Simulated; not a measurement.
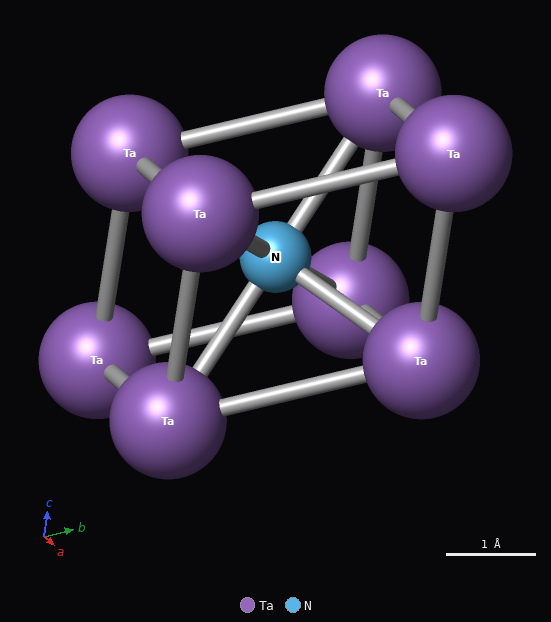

**Figure 1.** The input geometry (ball-and-stick view of the reduced cell, seen slightly off an axis). An atom can appear more than once, as a periodic image.

**Single-point calculation of TaN**

TaN (2 atoms in the cell), computed with DFT PBEsol, scalar-relativistic, plane waves, PAW, no spin polarisation.

The structure derives from an entry of the Crystallography Open Database. It belongs to a series of runs on one base structure; here: band edges of the strained film's bulk.

### The program's output
```
Engine: dft, aarch64-unknown-linux-gnu
Pseudopotentials: kind: paw
Pseudopotential: Ta, paw, valence charge 13, recommended cutoff 420 eV (normal), Ta.paw
Pseudopotential: N, paw, valence charge 5, recommended cutoff 420 eV (normal), N.paw
Functional definition: PBEsol
  exchange = pbesol_x
  correlation = pbesol_c
Crystal: 2 atoms, lattice volume = 21.379 Å³
Basis set: ecut = 420 eV, 417 PW (Γ), exchange–correlation on 48×48×48 points (8 copies of the dense FFT grid, shifted against one another)
Bands: 13, of which v1, the nominal top of the filled ones, is band 9 counted from 1 (8 counted from 0)
Symmetry: 4 space group operations
Space group: C2/m (ITA 12), of the structure as read, at distance tolerance 2.8e-5 Å
k-points: 554 of 2016
Non-local potential: Ta, projectors of the file, l = 0: 3, l = 1: 2, l = 2: 2, l = 3: 1
Non-local potential: N, projectors of the file, l = 0: 2, l = 1: 2, l = 2: 1
PAW form: soft (Blöchl's): semilocal exchange-correlation on the pseudo side does not see the compensation charge
PAW frozen core: Ta, regenerated for the run's functional, and the local potential with it (the file was generated under x = pbe(κ = 0.804, μ = 0.2195149727645171), c = pbe(β = 0.06672455060314922))
PAW frozen core: N, regenerated for the run's functional, and the local potential with it (the file was generated under x = pbe(κ = 0.804, μ = 0.2195149727645171), c = pbe(β = 0.06672455060314922))
PAW one-centre angular grid: Ta, 590 points (default); XC on 64 Gauss nodes
PAW one-centre angular grid: N, 110 points (default); XC on 64 Gauss nodes
Initial density: superposition of atomic densities (neutral atoms: chi_scale 0, normalization atom), corrected by the library's trained network
Initial wavefunctions: pseudopotential atomic-orbital guess
Functional: x = pbesol(κ = 0.804, μ = 0.12345679012345678), c = pbesol(β = 0.046)
SCF iter   1: F=—  HF=-10187.037122 eV  |F-HF|=—  |Δ(HF+E_count)|=         —  Δρ=1.32e-2  dr2=3.77e-2  ethr=1.77e-3  ⟨swp⟩=5.5  Hψ=84865  notcnv=0  defer=354
automatic band count: the SCF goes on with 17 bands, as 13 were too few: the levels above may hold too much charge
preconditioner: auto → none  [metal: Δε(μ)=0.015 eV  Ē_g=15.386 eV  σ=0.100 eV  W_gap=0.08  n_scr=8 (ndim 8)  ℏωp=25.4 eV  f_vac=0.000  D(μ)=0.78/eV (n_scr^D=6)  sad-step TF]
SCF iter   2: F=—  HF=-10187.031692 eV  |F-HF|=—  |Δ(HF+E_count)|=   5.43e-3  Δρ=8.53e-3  dr2=1.72e-2  ethr=2.10e-4  ⟨swp⟩=1.0  Hψ=13850  notcnv=0  defer=356
SCF iter   3: F=—  HF=-10187.027589 eV  |F-HF|=—  |Δ(HF+E_count)|=   4.10e-3  Δρ=8.24e-4  dr2=1.15e-4  ethr=9.57e-5  ⟨swp⟩=2.1  Hψ=9788  notcnv=0  defer=356
SCF iter   4: F=—  HF=-10187.027533 eV  |F-HF|=—  |Δ(HF+E_count)|=   5.68e-5  Δρ=9.20e-5  dr2=2.11e-6  ethr=6.40e-7  ⟨swp⟩=2.1  Hψ=11737  notcnv=0  defer=356
SCF iter   5: F=—  HF=-10187.027531 eV  |F-HF|=—  |Δ(HF+E_count)|=   1.31e-6  Δρ=1.48e-5  dr2=1.85e-8  ethr=1.17e-8  ⟨swp⟩=2.7  Hψ=12559  notcnv=0  defer=356
SCF iter   6: F=-10187.027531 eV  HF=-10187.027531 eV  |F-HF|=2.22e-10  |Δ(HF+E_count)|=  8.19e-10  Δρ=1.91e-6  dr2=1.66e-10  ethr=1.03e-10  ⟨swp⟩=9.1  Hψ=54972  notcnv=0
SCF 1 converged in 6 iterations: F = -10187.027531 eV  dr2 = 1.66e-10
  greatest PAW one-centre occupation: 1.000 electrons in one spin orbital (limit 2), on the Ta atom at site 0 (counted from 0), in its partial waves of l = 0
SCF converged after 6 iterations
Free energy (F): -10187.027531 eV
Harris-Foulkes:  -10187.027531 eV  (|F-HF|=2.22e-10)
Internal energy: -10187.023655 eV  (E = F + TS)
E sigma→0 (E₀):  -10187.025593 eV
Entropy (-TS):   -0.003876 eV (-1.938 meV/atom)
Fermi energy:    21.386124 eV
--- Per-component energies (eV) ---
  E_band       = -48.706614
  E_kinetic    = 499.981406
  E_local      = -588.124298  (includes V_loc(G=0)·N_el)
  E_nonlocal   = 62.666618
  E_hartree    = 196.674899
  E_xc         = -277.927532
  E_vxc        = -281.732339  (∫ρ·V_xc dr)
  E_paw        = -8395.336493  (= ΣΔE_a)
  E_vpaw       = -134.848040  (= ΣTr[D̂ρ^β])
  E_aug_tail   = 0.000246  (compensation charges beyond the density's cutoff)
  E_ewald      = -1685.200246
  E_core_change = 0.241745  (= ΣΔE_core)
  E_smearing   = -0.003876  (= −TS)
  E_closure    = 0.000000  (closes the sum)
  Σ components = -10187.027531   (vs F -10187.027531, Δ=0.00e0)
--- Forces (eV/Å), atoms counted from 1 ---
  atom   1  Ta     0.00000000     0.00000000     0.00000000
  atom   2  N      0.00000000     0.00000000     0.00000000
  max |Σ_I F_I| component: 1.58e-30 eV/Å
--- Stress (GPa, compression-positive) ---
      -10.439899      -0.342027       0.011254
       -0.342027     -10.044959       0.006497
        0.011254       0.006497      -0.023293
  P = ⅓ Tr σ = -6.8361 GPa (-68.361 kbar)
--- Band table (eV; the first three rows and the last of 554) ---
  k-point 0: bands = ["-48.0194", "-14.3097", "-14.3050", "-14.1779", "2.6719", "17.5345", "17.5382", "17.8813", "18.9226", "18.9248", "19.9037", "21.4916", "21.5193", "23.0308", "30.6043", "44.9951", "45.0327"]
  k-point 1: bands = ["-48.0159", "-14.3155", "-14.3111", "-14.2286", "2.8018", "17.0746", "17.0785", "17.3329", "19.1260", "19.1270", "19.9454", "22.0375", "22.0659", "23.4611", "31.0997", "44.3495", "44.3603"]
  k-point 2: bands = ["-48.0059", "-14.3683", "-14.3317", "-14.3280", "3.1722", "16.1237", "16.1810", "16.1876", "19.6293", "19.6315", "20.0424", "23.2728", "23.3040", "24.4459", "32.3950", "42.0677", "42.6767"]
  k-point 553: bands = ["-47.9669", "-15.1200", "-14.3544", "-14.2872", "5.6503", "11.0458", "13.6999", "14.3381", "22.6436", "22.7040", "24.3064", "25.2638", "28.5975", "28.9205", "32.7011", "32.8461", "34.1068"]
```

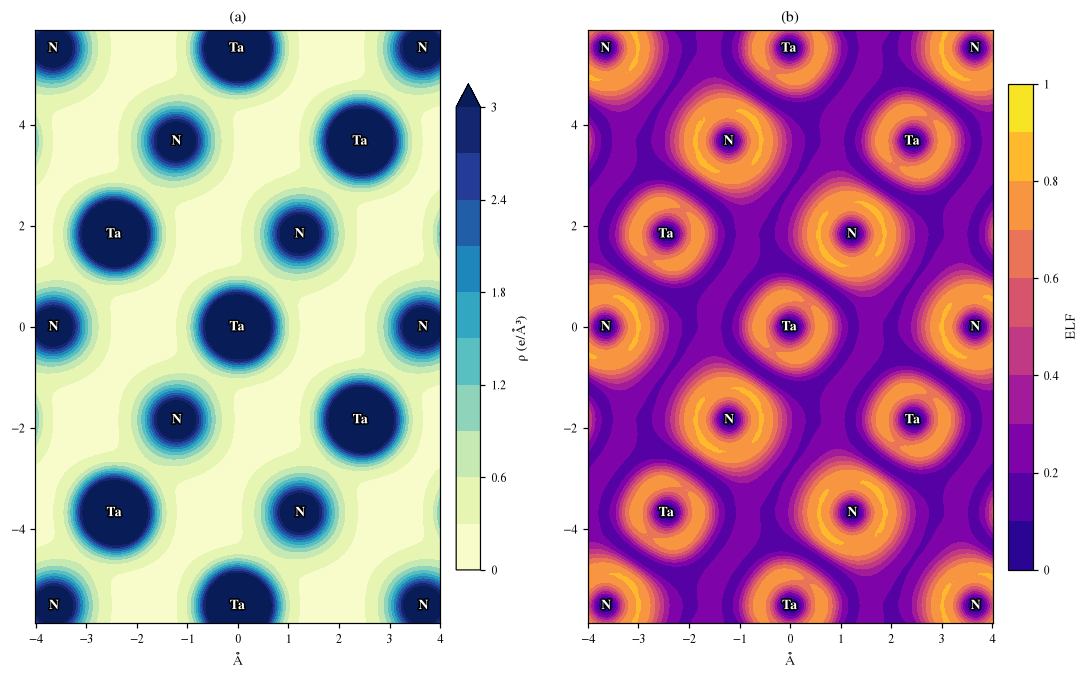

**Figure 2.** (a) valence charge density (pseudo); (b) ELF on the (110) plane of the conventional cell. Atoms in the plane: Ta and N. Ta–N (2.20 Å): ρ is about 0.54 e/Å³ halfway; the ELF is about 0.15 at the midpoint (no shared pair; the contact is polar). Ta–Ta (3.05 Å): the density is about 0.25 e/Å³ at the midpoint; the ELF is about 0.25 at the midpoint; no localised pair between them. Away from the nuclei the density in this plane falls to 0.16 e/Å³ at its lowest. The strong features right at Ta lie inside the PAW spheres (semicore, d or f shells) and say nothing about bonding. The fields are those of the smooth PAW valence density.

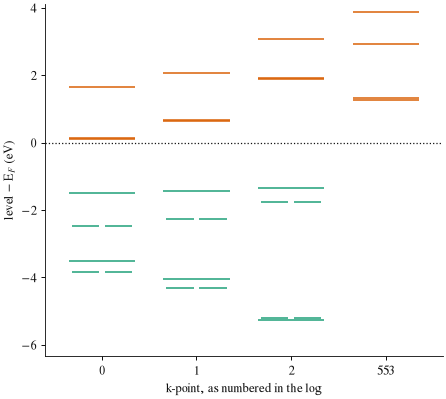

**Figure 3.** Kohn–Sham levels near the Fermi level (dotted) at the few k-points that the log prints; levels within 0.02 eV of each other stand side by side. The system is metallic on the full mesh.

This output came from the following input.

### Input
```yaml
crystal:
  lattice:
    - [3.1830748945, -1.5635e-06, -0.0041520338]
    - [-1.5915388012, 2.756626066, 0.0]
    - [1.5883519138, 0.917035405, 2.4337414526]
  atoms:
    - { symbol: Ta, position: [0.0, 0.0, 0.0] }
    - { symbol: "N", position: [0.0, 0.5, 0.5] }
basis:
  ecutwfc: 420
kpoints:
  mp_grid: { grid: [12, 12, 14] }
hamiltonian:
  xc: pbesol
scf:
  occupations: { method: gaussian, width: 0.1 }
output:
  forces: true
  stress: true
  eigenvalues: true
  write_density: true
  write_potential: true
  elf: true
  volumetric_format: npy
```

Command:
```bash
dft run input.yaml --threads 2 --pin off --max-ram 5120MiB --backend cpu --events-out ev --progress --plain --runs-dir out
```

### Summary

```json
{"quantity": "outcome", "value": "converged"}
{"quantity": "space group (tolerance 0.01 Å)", "value": "R-3m (166)"}
{"quantity": "electrons treated", "value": "18"}
{"quantity": "free energy", "value": "−10187.0275 eV"}
{"quantity": "Fermi energy", "value": "21.386 eV"}
{"quantity": "gap on the k-point mesh", "value": "none (metallic)"}
{"quantity": "pressure", "value": "−6.84 GPa"}
{"quantity": "largest force (length of the vector)", "value": "under 0.001 eV/Å"}
{"quantity": "hardware", "value": "2 threads of Arm Neoverse V2, 24 GiB of memory available, shared host"}
{"quantity": "wall time", "value": "6.4 s (CPU time 13 s)"}
{"quantity": "peak memory", "value": "0.46 GiB"}
```

### Remarks

Spin–orbit coupling is left out, which matters for Ta.
